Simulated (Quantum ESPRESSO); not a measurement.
## KBr: deformation potentials from strained cells

Wanted: volume and shear deformation potentials of KBr, with elastic constants from the same runs.

Program: Quantum ESPRESSO 7.5. Level of theory: DFT PBE, scalar-relativistic, plane waves, PseudoDojo norm-conserving pseudopotentials, table sr-pbe-0.4.1-standard. Results are calculated unless marked as measured.

## 1. Starting point

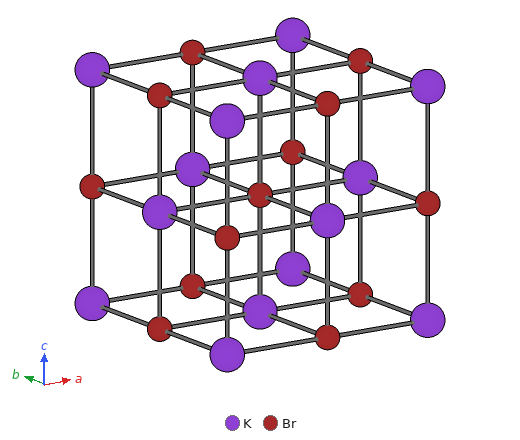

Start, viewed from a free direction; potassium purple, bromine red. This picture shows the conventional cell, with its axes. Some periodic images of atoms are drawn too.

## 2. Ground state

The self-consistent density of the unstrained cell, on which its band runs build.

Input file scf.in:

```
 &control
    calculation='scf',
    prefix='x',
    outdir='./tmp',
    pseudo_dir='./pseudo',
    tprnfor=.true.,
    tstress=.true.,
 /
 &system
    ibrav=0,
    nat=2,
    ntyp=2,
    ecutwfc=74.0,
    occupations='fixed',
    nbnd=10,
 /
 &electrons
    conv_thr=1.0d-12,
    mixing_beta=0.7,
    electron_maxstep=100,
 /
ATOMIC_SPECIES
 K      39.0983  K.upf
 Br     79.9040  Br.upf
CELL_PARAMETERS angstrom
     0.000000000    3.300000000    3.300000000
     3.300000000    0.000000000    3.300000000
     3.300000000    3.300000000    0.000000000
ATOMIC_POSITIONS crystal
 K      0.000000000   0.000000000   0.000000000
 Br     0.500000000   0.500000000   0.500000000
K_POINTS automatic
 6 6 6 0 0 0
```

The run is started by

```
$ OMP_NUM_THREADS=1 mpirun -n 4 pw.x -nk 4 -in scf.in > scf.out
```

Output:

```text
Program PWSCF v.7.5

     This program is part of the open-source Quantum ESPRESSO suite
     for quantum simulation of materials; please cite
         "P. Giannozzi et al., J. Phys.:Condens. Matter 21 395502 (2009);
         "P. Giannozzi et al., J. Phys.:Condens. Matter 29 465901 (2017);
         "P. Giannozzi et al., J. Chem. Phys. 152 154105 (2020);
     in publications or presentations arising from this work. More details at

     Message from routine setup:
[...]
Total force =     0.000000     Total SCF correction =     0.000000

     Computing stress (Cartesian axis) and pressure

          total   stress  (Ry/bohr**3)                   (kbar)     P=        7.02
   0.00004773  -0.00000000   0.00000000            7.02       -0.00        0.00
  -0.00000000   0.00004773   0.00000000           -0.00        7.02        0.00
   0.00000000   0.00000000   0.00004773            0.00        0.00        7.02

     Writing all to output data dir ./tmp/x.save/ :
     XML data file, charge density, pseudopotentials, collected wavefunctions

   JOB DONE.
[key lines of the parts left out:]
!    total energy              =     -91.83627247 Ry
convergence has been achieved in  11 iterations
```

Run time: 7.2 s. Hardware: 4 MPI ranks of Arm Neoverse V1, shared host; peak memory 0.09 GiB; 28 s of CPU time.

This step gave:

* free energy: -1249.4961 eV
* energy per atom: -624.7481 eV
* volume per atom: 35.94 Å³
* pressure: 0.702 GPa
* gap on the ground-state mesh: 4.436 eV

At this level the gap is 4.44 eV on the k-mesh of the self-consistent run, which can miss the band edges.

## 3. Curvature at the band edges

Central differences along 13 directions give the curvature at each extremum. Two step lengths are used, which the caption names.

Input file bands.in:

```
 &control
  verbosity = 'high'
    calculation='bands',
    prefix='x',
    outdir='./tmp',
    pseudo_dir='./pseudo',
 /
 &system
  nbnd = 16
    ibrav=0,
    nat=2,
    ntyp=2,
    ecutwfc=74.0,
    occupations='fixed',
 /
 &electrons
  diago_full_acc = .true.
  diago_thr_init = 1.0d-9
    conv_thr=1.0d-12,
    mixing_beta=0.7,
    electron_maxstep=100,
 /
ATOMIC_SPECIES
 K      39.0983  K.upf
 Br     79.9040  Br.upf
CELL_PARAMETERS angstrom
     0.000000000    3.300000000    3.300000000
     3.300000000    0.000000000    3.300000000
     3.300000000    3.300000000    0.000000000
ATOMIC_POSITIONS crystal
 K      0.000000000   0.000000000   0.000000000
 Br     0.500000000   0.500000000   0.500000000
K_POINTS crystal
 106
   0.000000000  0.000000000  0.000000000 1
   0.000000000  0.004201690  0.004201690 1
   0.004201690  0.000000000  0.004201690 1
   0.004201690  0.004201690  0.000000000 1
   0.002971044  0.002971044  0.005942088 1
  -0.002971044  0.002971044  0.000000000 1
   0.002971044  0.005942088  0.002971044 1
  -0.002971044  0.000000000  0.002971044 1
      [... 98 more points cut here ...]
```

The run is started by

```
$ OMP_NUM_THREADS=1 mpirun -n 4 pw.x -nk 4 -in bands.in > bands.out
```

Output:

```text
[banner, memory and clock lines left out]
Program PWSCF v.7.5

     Atomic positions and unit cell read from directory:
     ./tmp/x.save/

     Message from routine setup:
     using ibrav=0 with symmetry is DISCOURAGED, use correct ibrav instead

     G-vector sticks info

     bravais-lattice index     =            0
     lattice parameter (alat)  =       8.8192  a.u.
     unit-cell volume          =     485.0298 (a.u.)^3
     number of atoms/cell      =            2
     number of atomic types    =            2
     number of electrons       =        16.00
[...]
k = 0.0059-0.0000 0.0000 (  5161 PWs)   bands (ev):

   -26.6619 -11.1781 -10.1388 -10.1388 -10.1388   1.1160   1.1164   1.1164
[...]
k =-0.0000 0.0059 0.0000 (  5161 PWs)   bands (ev):

[...]
k = 0.0000-0.0000 0.0059 (  5161 PWs)   bands (ev):

[...]
[... levels at further points cut ...]
          k = 0.0129-0.0129-0.0129 (  5149 PWs)   bands (ev):

   -26.6618 -11.1788 -10.1389 -10.1389 -10.1379   1.1112   1.1153   1.1153
     5.5614   8.7216   8.7285   8.7285   9.5475   9.5475  12.7258  15.9739

     XML data file, pseudopotentials, collected wavefunctions
```

It took 40 s on 4 MPI ranks; peak memory 0.08 GiB.

This step gave:

* gap: 4.436 eV
* least direct gap at the extrema: 4.436 eV

Principal masses from central differences at 0.008 and 0.03 1/Å; none where several bands meet, where no mass tensor could be fitted or where the gap at the point is too small for a parabola; 0.04 and 0.08 1/Å away from Γ, extrapolated to zero step, since the plane-wave count jumps with k. Band extrema:

```tsv
band	point	k1	k2	k3	valleys in the zone	degeneracy	E - E_VBM (eV)	direct gap there (eV)	m1 (m_e)	m2 (m_e)	m3 (m_e)	DOS mass of one valley (m_e)	conductivity mass (m_e)	non-parabolicity (1/eV)
conduction	Γ	0	0	0	1	1	4.436	4.436	0.38	0.38	0.38	0.38	0.38	-
valence	Γ	0	0	0	1	3	0	4.436	-	-	-	-	-	-
```

The refined gap is 4.436 eV, within a few meV of the value on the ground-state mesh. The valence top is threefold here, which spin–orbit coupling would split.

## 4. Ground state of the strained cell: uniform, +1 %

Uniform scaling of the cell gives the volume potentials and the stiffness against it.

The cell differs from the one that the last finished run ended in (a 4.667 → 4.714 Å, b 4.667 → 4.714 Å, c 4.667 → 4.714 Å).

Changes to scf.in since step 2:

```diff
@@ -17,3 +17,3 @@
  &electrons
-    conv_thr=1.0d-12,
+    conv_thr=1.0d-10,
     mixing_beta=0.7,
@@ -25,5 +25,5 @@
 CELL_PARAMETERS angstrom
-     0.000000000    3.300000000    3.300000000
-     3.300000000    0.000000000    3.300000000
-     3.300000000    3.300000000    0.000000000
+     0.000000000    3.333000000    3.333000000
+     3.333000000    0.000000000    3.333000000
+     3.333000000    3.333000000    0.000000000
 ATOMIC_POSITIONS crystal
```

The run is started by

```
$ OMP_NUM_THREADS=1 mpirun -n 4 pw.x -nk 4 -in scf.in > scf.out
```

Output:

```text
[banner, memory and clock lines left out]
Program PWSCF v.7.5

     Message from routine setup:
     using ibrav=0 with symmetry is DISCOURAGED, use correct ibrav instead

     G-vector sticks info

     bravais-lattice index     =            0
     lattice parameter (alat)  =       8.9074  a.u.
     unit-cell volume          =     499.7267 (a.u.)^3
     number of atoms/cell      =            2
     number of atomic types    =            2
     number of electrons       =        16.00
[...]
atom    2 type  2   force =    -0.00000000   -0.00000000    0.00000000

     Total force =     0.000000     Total SCF correction =     0.000000

     Computing stress (Cartesian axis) and pressure

          total   stress  (Ry/bohr**3)                   (kbar)     P=        2.35
   0.00001596   0.00000000   0.00000000            2.35        0.00        0.00
   0.00000000   0.00001596   0.00000000            0.00        2.35        0.00
   0.00000000   0.00000000   0.00001596            0.00        0.00        2.35

     XML data file, charge density, pseudopotentials, collected wavefunctions
[key lines of the parts left out:]
!    total energy              =     -91.83673688 Ry
convergence has been achieved in   9 iterations
```

It took 6.3 s on 4 MPI ranks; peak memory 0.31 GiB.

The run ends at a pressure of 0.24 GPa.

## 5. Strained cell: uniform, +1 %

The levels at the band extrema in this cell.

Input file bands.in:

```
 &control
  verbosity = 'high'
    calculation='bands',
    prefix='x',
    outdir='./tmp',
    pseudo_dir='./pseudo',
 /
 &system
  nbnd = 16
    ibrav=0,
    nat=2,
    ntyp=2,
    ecutwfc=74.0,
    occupations='fixed',
 /
 &electrons
  diago_full_acc = .true.
  diago_thr_init = 1.0d-9
    conv_thr=1.0d-10,
    mixing_beta=0.7,
    electron_maxstep=100,
 /
ATOMIC_SPECIES
 K      39.0983  K.upf
 Br     79.9040  Br.upf
CELL_PARAMETERS angstrom
     0.000000000    3.333000000    3.333000000
     3.333000000    0.000000000    3.333000000
     3.333000000    3.333000000    0.000000000
ATOMIC_POSITIONS crystal
 K      0.000000000   0.000000000   0.000000000
 Br     0.500000000   0.500000000   0.500000000
K_POINTS crystal
 2
   0.000000000  0.000000000  0.000000000 1
   0.000000000  0.000000000  0.000000000 1
```

The run is started by

```
$ OMP_NUM_THREADS=1 mpirun -n 4 pw.x -nk 4 -in bands.in > bands.out
```

Output:

```text
[banner, memory and clock lines left out]
Program PWSCF v.7.5

     Atomic positions and unit cell read from directory:
     ./tmp/x.save/

     Message from routine setup:
     using ibrav=0 with symmetry is DISCOURAGED, use correct ibrav instead

     Message from routine divide_et_impera:
     suboptimal parallelization: some nodes have no k-points

     G-vector sticks info

     bravais-lattice index     =            0
     lattice parameter (alat)  =       8.9074  a.u.
     unit-cell volume          =     499.7267 (a.u.)^3
     number of atoms/cell      =            2
[...]
Band Structure Calculation
     Davidson diagonalization with overlap

     Computing kpt #:     1  of     1 on this pool

     ethr =  1.00E-09,  avg # of iterations = 41.0

     End of band structure calculation

          k = 0.0000 0.0000 0.0000 (  5329 PWs)   bands (ev):

   -26.9262 -11.3424 -10.4009 -10.4009 -10.4009   0.9168   0.9168   0.9168
     5.2739   8.5164   8.5164   8.5164   9.3164   9.3164  12.4351  15.6365

          k = 0.0000 0.0000 0.0000 (  5329 PWs)   bands (ev):

   -26.9262 -11.3424 -10.4009 -10.4009 -10.4009   0.9168   0.9168   0.9168
     5.2739   8.5164   8.5164   8.5164   9.3164   9.3164  12.4351  15.6365

     XML data file, pseudopotentials, collected wavefunctions
```

Wall time 1.9 s (4 MPI ranks); peak memory 0.31 GiB; 7.2 s of CPU time.

From the highest filled level of the list; bands 1 to 8 are filled. Levels at the listed points:

```tsv
k1	k2	k3	band 6 (eV)	band 7 (eV)	band 8 (eV)	band 9 (eV)	band 10 (eV)	band 11 (eV)
0	0	0	0	0	0	4.357	7.6	7.6
0	0	0	0	0	0	4.357	7.6	7.6
```

## 6. Ground state of the strained cell: uniform, -1 %

The same strain reversed: the difference of the two runs gives the linear term.

The cell differs from the one that the last finished run ended in (a 4.714 → 4.620 Å, b 4.714 → 4.620 Å, c 4.714 → 4.620 Å).

Changes to scf.in since step 4:

```diff
@@ -25,5 +25,5 @@
 CELL_PARAMETERS angstrom
-     0.000000000    3.333000000    3.333000000
-     3.333000000    0.000000000    3.333000000
-     3.333000000    3.333000000    0.000000000
+     0.000000000    3.267000000    3.267000000
+     3.267000000    0.000000000    3.267000000
+     3.267000000    3.267000000    0.000000000
 ATOMIC_POSITIONS crystal
```

The run is started by

```
$ OMP_NUM_THREADS=1 mpirun -n 4 pw.x -nk 4 -in scf.in > scf.out
```

Output:

```text
[banner, memory and clock lines left out]
Program PWSCF v.7.5

     Message from routine setup:
     using ibrav=0 with symmetry is DISCOURAGED, use correct ibrav instead

     G-vector sticks info

     bravais-lattice index     =            0
     lattice parameter (alat)  =       8.7310  a.u.
     unit-cell volume          =     470.6239 (a.u.)^3
     number of atoms/cell      =            2
     number of atomic types    =            2
     number of electrons       =        16.00
[...]
atom    2 type  2   force =    -0.00000000   -0.00000000   -0.00000000

     Total force =     0.000000     Total SCF correction =     0.000000

     Computing stress (Cartesian axis) and pressure

          total   stress  (Ry/bohr**3)                   (kbar)     P=       12.44
   0.00008455   0.00000000   0.00000000           12.44        0.00        0.00
   0.00000000   0.00008455   0.00000000            0.00       12.44        0.00
   0.00000000   0.00000000   0.00008455            0.00        0.00       12.44

     XML data file, charge density, pseudopotentials, collected wavefunctions
[key lines of the parts left out:]
!    total energy              =     -91.83532410 Ry
convergence has been achieved in   9 iterations
```

The job ended after 5.3 s (4 MPI ranks; peak memory 0.31 GiB).

The run ends at a pressure of 1.24 GPa.

## 7. Strained cell: uniform, -1 %

Changes to bands.in since step 5:

```diff
@@ -26,5 +26,5 @@
 CELL_PARAMETERS angstrom
-     0.000000000    3.333000000    3.333000000
-     3.333000000    0.000000000    3.333000000
-     3.333000000    3.333000000    0.000000000
+     0.000000000    3.267000000    3.267000000
+     3.267000000    0.000000000    3.267000000
+     3.267000000    3.267000000    0.000000000
 ATOMIC_POSITIONS crystal
```

The run is started by

```
$ OMP_NUM_THREADS=1 mpirun -n 4 pw.x -nk 4 -in bands.in > bands.out
```

Output:

```text
[banner, memory and clock lines left out]
Program PWSCF v.7.5

     Atomic positions and unit cell read from directory:
     ./tmp/x.save/

     Message from routine setup:
     using ibrav=0 with symmetry is DISCOURAGED, use correct ibrav instead

     Message from routine divide_et_impera:
     suboptimal parallelization: some nodes have no k-points

     G-vector sticks info

     bravais-lattice index     =            0
     lattice parameter (alat)  =       8.7310  a.u.
     unit-cell volume          =     470.6239 (a.u.)^3
     number of atoms/cell      =            2
[...]
Band Structure Calculation
     Davidson diagonalization with overlap

     Computing kpt #:     1  of     1 on this pool

     ethr =  1.00E-09,  avg # of iterations = 40.0

     End of band structure calculation

          k = 0.0000 0.0000 0.0000 (  5029 PWs)   bands (ev):

   -26.3892 -11.0060  -9.8686  -9.8686  -9.8686   1.3264   1.3264   1.3264
     5.8450   8.9394   8.9394   8.9394   9.7773   9.7773  12.9997  16.4224

          k = 0.0000 0.0000 0.0000 (  5029 PWs)   bands (ev):

   -26.3892 -11.0060  -9.8686  -9.8686  -9.8686   1.3264   1.3264   1.3264
     5.8450   8.9394   8.9394   8.9394   9.7773   9.7773  12.9997  16.4224

     XML data file, pseudopotentials, collected wavefunctions
```

Run time: 1.6 s. Hardware: 4 MPI ranks; peak memory 0.31 GiB.

From the highest filled level of the list; bands 1 to 8 are filled. Levels at the listed points:

```tsv
k1	k2	k3	band 6 (eV)	band 7 (eV)	band 8 (eV)	band 9 (eV)	band 10 (eV)	band 11 (eV)
0	0	0	0	0	0	4.519	7.613	7.613
0	0	0	0	0	0	4.519	7.613	7.613
```

## 8. Ground state of the strained cell: along z, +1 %

A stretch along z lowers the symmetry: it can split degenerate edges and shift valleys on the z axis against those on x and y.

The cell differs from the one that the last finished run ended in (a 4.620 → 4.690 Å, b 4.620 → 4.690 Å, c 4.620 → 4.667 Å, γ 60.0 → 59.7°).

Changes to scf.in since step 6:

```diff
@@ -25,5 +25,5 @@
 CELL_PARAMETERS angstrom
-     0.000000000    3.267000000    3.267000000
-     3.267000000    0.000000000    3.267000000
-     3.267000000    3.267000000    0.000000000
+     0.000000000    3.300000000    3.333000000
+     3.300000000    0.000000000    3.333000000
+     3.300000000    3.300000000    0.000000000
 ATOMIC_POSITIONS crystal
```

The run is started by

```
$ OMP_NUM_THREADS=1 mpirun -n 4 pw.x -nk 4 -in scf.in > scf.out
```

Output:

```text
[banner, memory and clock lines left out]
Program PWSCF v.7.5

     Message from routine setup:
     using ibrav=0 with symmetry is DISCOURAGED, use correct ibrav instead

     G-vector sticks info

     bravais-lattice index     =            0
     lattice parameter (alat)  =       8.8634  a.u.
     unit-cell volume          =     489.8801 (a.u.)^3
     number of atoms/cell      =            2
     number of atomic types    =            2
     number of electrons       =        16.00
[...]
atom    2 type  2   force =     0.00000000    0.00000000    0.00000000

     Total force =     0.000000     Total SCF correction =     0.000000

     Computing stress (Cartesian axis) and pressure

          total   stress  (Ry/bohr**3)                   (kbar)     P=        5.44
   0.00004380  -0.00000000   0.00000000            6.44       -0.00        0.00
  -0.00000000   0.00004380   0.00000000           -0.00        6.44        0.00
   0.00000000   0.00000000   0.00002327            0.00        0.00        3.42

     XML data file, charge density, pseudopotentials, collected wavefunctions
[key lines of the parts left out:]
!    total energy              =     -91.83644427 Ry
convergence has been achieved in   9 iterations
```

Elapsed: 11 s, on 4 MPI ranks; peak memory 0.31 GiB.

The run ends at a pressure of 0.54 GPa.

## 9. Strained cell: along z, +1 %

Changes to bands.in since step 7:

```diff
@@ -26,5 +26,5 @@
 CELL_PARAMETERS angstrom
-     0.000000000    3.267000000    3.267000000
-     3.267000000    0.000000000    3.267000000
-     3.267000000    3.267000000    0.000000000
+     0.000000000    3.300000000    3.333000000
+     3.300000000    0.000000000    3.333000000
+     3.300000000    3.300000000    0.000000000
 ATOMIC_POSITIONS crystal
```

The run is started by

```
$ OMP_NUM_THREADS=1 mpirun -n 4 pw.x -nk 4 -in bands.in > bands.out
```

Output:

```text
[banner, memory and clock lines left out]
Program PWSCF v.7.5

     Atomic positions and unit cell read from directory:
     ./tmp/x.save/

     Message from routine setup:
     using ibrav=0 with symmetry is DISCOURAGED, use correct ibrav instead

     Message from routine divide_et_impera:
     suboptimal parallelization: some nodes have no k-points

     G-vector sticks info

     bravais-lattice index     =            0
     lattice parameter (alat)  =       8.8634  a.u.
     unit-cell volume          =     489.8801 (a.u.)^3
     number of atoms/cell      =            2
[...]
Band Structure Calculation
     Davidson diagonalization with overlap

     Computing kpt #:     1  of     1 on this pool

     ethr =  1.00E-09,  avg # of iterations = 68.0

     End of band structure calculation

          k = 0.0000 0.0000 0.0000 (  5209 PWs)   bands (ev):

   -26.7503 -11.2336 -10.2268 -10.2265 -10.2265   1.0463   1.0504   1.0504
     5.4582   8.6148   8.6749   8.6749   9.4456   9.4889  12.6203  15.8678

          k = 0.0000 0.0000 0.0000 (  5209 PWs)   bands (ev):

   -26.7503 -11.2336 -10.2268 -10.2265 -10.2265   1.0463   1.0504   1.0504
     5.4582   8.6148   8.6749   8.6749   9.4456   9.4889  12.6203  15.8678

     XML data file, pseudopotentials, collected wavefunctions
```

Wall time 2.1 s (4 MPI ranks); peak memory 0.31 GiB.

From the highest filled level of the list; bands 1 to 8 are filled. Levels at the listed points:

```tsv
k1	k2	k3	band 6 (eV)	band 7 (eV)	band 8 (eV)	band 9 (eV)	band 10 (eV)	band 11 (eV)
0	0	0	-0.0041	0	0	4.408	7.564	7.625
0	0	0	-0.0041	0	0	4.408	7.564	7.625
```

## 10. Ground state of the strained cell: along z, -1 %

The opposite sign, so that central differences cancel the even orders.

The cell differs from the one that the last finished run ended in (a 4.690 → 4.644 Å, b 4.690 → 4.644 Å, α 60.2 → 59.8°, β 60.2 → 59.8°, γ 59.7 → 60.3°).

Changes to scf.in since step 8:

```diff
@@ -25,4 +25,4 @@
 CELL_PARAMETERS angstrom
-     0.000000000    3.300000000    3.333000000
-     3.300000000    0.000000000    3.333000000
+     0.000000000    3.300000000    3.267000000
+     3.300000000    0.000000000    3.267000000
      3.300000000    3.300000000    0.000000000
```

The run is started by

```
$ OMP_NUM_THREADS=1 mpirun -n 4 pw.x -nk 4 -in scf.in > scf.out
```

Output:

```text
[banner, memory and clock lines left out]
Program PWSCF v.7.5

     Message from routine setup:
     using ibrav=0 with symmetry is DISCOURAGED, use correct ibrav instead

     G-vector sticks info

     bravais-lattice index     =            0
     lattice parameter (alat)  =       8.7752  a.u.
     unit-cell volume          =     480.1795 (a.u.)^3
     number of atoms/cell      =            2
     number of atomic types    =            2
     number of electrons       =        16.00
[...]
atom    2 type  2   force =    -0.00000000    0.00000000    0.00000000

     Total force =     0.000000     Total SCF correction =     0.000000

     Computing stress (Cartesian axis) and pressure

          total   stress  (Ry/bohr**3)                   (kbar)     P=        8.79
   0.00005179  -0.00000000  -0.00000000            7.62       -0.00       -0.00
  -0.00000000   0.00005179  -0.00000000           -0.00        7.62       -0.00
  -0.00000000  -0.00000000   0.00007575           -0.00       -0.00       11.14

     XML data file, charge density, pseudopotentials, collected wavefunctions
[key lines of the parts left out:]
!    total energy              =     -91.83597354 Ry
convergence has been achieved in   9 iterations
```

Wall time 11 s (4 MPI ranks); peak memory 0.31 GiB; 42 s of CPU time.

The run ends at a pressure of 0.88 GPa.

(Part 1 of 2 ends here.)

[Launcher and loader lines and one remark on files are left out of these logs.]

[Logs are printed without paths, hosts, clocks, repeated set-up lines and the standing remarks that a program may print on its own settings, such as how far it seeks lower states.]

[Hosts, paths, dates, database ids (printed as entryN), source tags and the programs' standing remarks are cut or masked in the printed files.]
